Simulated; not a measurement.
**Single-point calculation of C4H16OSiSn**

- system: C4H16OSiSn
- method: RKS B97M-V/def2-TZVPP

The geometry is the reactant side of a reaction. The reaction was set up to form Si1–O7 and C2–Sn6 and to break Si1–C2 and Sn6–O7 (atoms counted from 1 in the order of the input); sticks are drawn by distance alone. The geometry comes from this level: PBE0-D4/def2-TZVP.

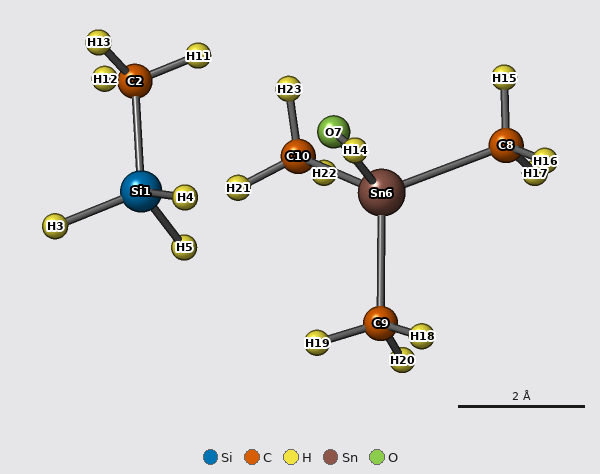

Fig. 1: The structure as given in the input (ball-and-stick view, seen at a tilt; atoms are numbered from 1 in the order of the input). Sticks mark near contacts. Bond lengths as drawn: C–H 1.09 Å, C–Si 1.87 Å, C–Sn 2.13 to 2.14 Å, H–O 0.96 Å, H–Si 1.49 Å and O–Sn 1.99 Å.

### Input file
```yaml
crystal:
  periodic: [false, false, false]
  atoms:
    - {symbol: Si, position_ang: [2.427121, -0.454887, -1.581573]}
    - {symbol: C, position_ang: [2.891730, 1.127235, -0.707127]}
    - {symbol: H, position_ang: [3.655343, -1.227018, -1.933141]}
    - {symbol: H, position_ang: [1.689259, -0.203810, -2.847807]}
    - {symbol: H, position_ang: [1.603025, -1.344397, -0.717043]}
    - {symbol: Sn, position_ang: [-1.285227, -0.033306, 0.492284]}
    - {symbol: O, position_ang: [-0.382932, 1.006343, -0.944774]}
    - {symbol: C, position_ang: [-3.072582, 1.033885, 0.988914]}
    - {symbol: C, position_ang: [-1.696879, -1.983312, -0.284390]}
    - {symbol: C, position_ang: [0.174375, 0.017824, 2.043059]}
    - {symbol: H, position_ang: [1.988368, 1.705479, -0.508849]}
    - {symbol: H, position_ang: [3.398061, 0.915682, 0.237600]}
    - {symbol: H, position_ang: [3.565969, 1.724723, -1.325125]}
    - {symbol: H, position_ang: [-0.794670, 0.921214, -1.806701]}
    - {symbol: H, position_ang: [-2.821135, 2.057864, 1.266718]}
    - {symbol: H, position_ang: [-3.747885, 1.056435, 0.132682]}
    - {symbol: H, position_ang: [-3.584626, 0.555464, 1.825525]}
    - {symbol: H, position_ang: [-2.402588, -1.918445, -1.113706]}
    - {symbol: H, position_ang: [-0.770934, -2.436356, -0.638744]}
    - {symbol: H, position_ang: [-2.129380, -2.617387, 0.491303]}
    - {symbol: H, position_ang: [1.011294, -0.630487, 1.784748]}
    - {symbol: H, position_ang: [-0.254437, -0.311910, 2.990101]}
    - {symbol: H, position_ang: [0.538729, 1.039367, 2.156148]}
basis:
  gaussian: {orbitals: def2-TZVPP}
hamiltonian: {xc: {name: B97M-V}}
```

Run on 5 CPU threads and a GPU, shared host.

Launched with:
```bash
dft run in.yaml --threads 5 --pin off --events-out ev --progress --plain --max-ram 66560MiB --backend cuda --devices 0, --max-vram 37GiB
```

### Log
```
Functional definition: B97M-V
  name "B97M-V"
  cite "Mardirossian & Head-Gordon, J. Chem. Phys. 142, 074111 (2015) doi:10.1063/1.4907719"
  cite "Becke, J. Chem. Phys. 107, 8554 (1997) doi:10.1063/1.475007"
  cite "Vydrov & Van Voorhis, J. Chem. Phys. 133, 244103 (2010) doi:10.1063/1.3521275"
  # Of w^i u^j: cxij and so on, Table III.
  parameter cx00 = 1.000
  parameter cx01 = 1.308
  parameter cx02 = 1.901
  parameter cx10 = 0.416
  parameter cx11 = 3.070
  parameter css00 = 1.000
  parameter css02 = -1.855
  parameter css10 = -5.668
  parameter css32 = -20.497
  parameter css42 = -20.364
  parameter cos00 = 1.000
  parameter cos01 = 1.573
  parameter cos03 = -6.298
  parameter cos10 = 2.535
  parameter cos32 = -6.427
  parameter b = 6.0
  parameter c = 0.01
  gx(w, u) = cx00 + cx01*u + cx02*u^2 + (cx10 + cx11*u)*w
  gss(w, u) = css00 + css02*u^2 + css10*w + (css32*w^3 + css42*w^4)*u^2
  gos(w, u) = cos00 + cos01*u + cos03*u^3 + cos10*w + cos32*w^3*u^2
  exchange = spin_sum(e_x_unif_s*gx(b97_w, b97_u_x))
  correlation = spin_sum(e_c_pw_mod_same_spin*gss(b97_w, b97_u_same))
      + integral(e_c_pw_mod_opposite_spin*gos(b97_w_opposite, b97_u_opposite)) + vv10(b, c)
2491 factors; their error is unknown
mean field evaluation 1: about -20137.7760 eV, gradient 1.2e2 eV
mean field evaluation 2: about -20093.7270 eV, gradient 1.7e2 eV
mean field evaluation 4: about -20166.5188 eV, gradient 1.1e1 eV
mean field evaluation 8: about -20166.8068 eV, gradient 4.1e-1 eV
mean field evaluation 16: about -20166.7517 eV, gradient 2.5e-3 eV
mean field -20166.75169860 eV, -741.1144554084 hartree, gradient 2.6e-5 eV, S^2 0.000000; 0 other end points of the search recorded, 0 dependent functions left out
reference -20166.75179646 eV, -741.1144590046 hartree; 42, 42 occupied and 429, 429 virtual orbitals, 2491 factors
Total energy: -20166.75179646 eV, -741.1144590046 hartree
```

### Summary

```tsv
quantity	value
outcome	converged
total energy	−20166.7518 eV
SCF solution under orbital rotations	stable
wall time	15 s (CPU time 7.8 s; the host was busy)
peak memory	1.2 GiB
```

Hardware used: one NVIDIA H100 GPU, with 5 threads of AMD EPYC 7R13. The machine and GPU were shared with other jobs. The program was a development build.
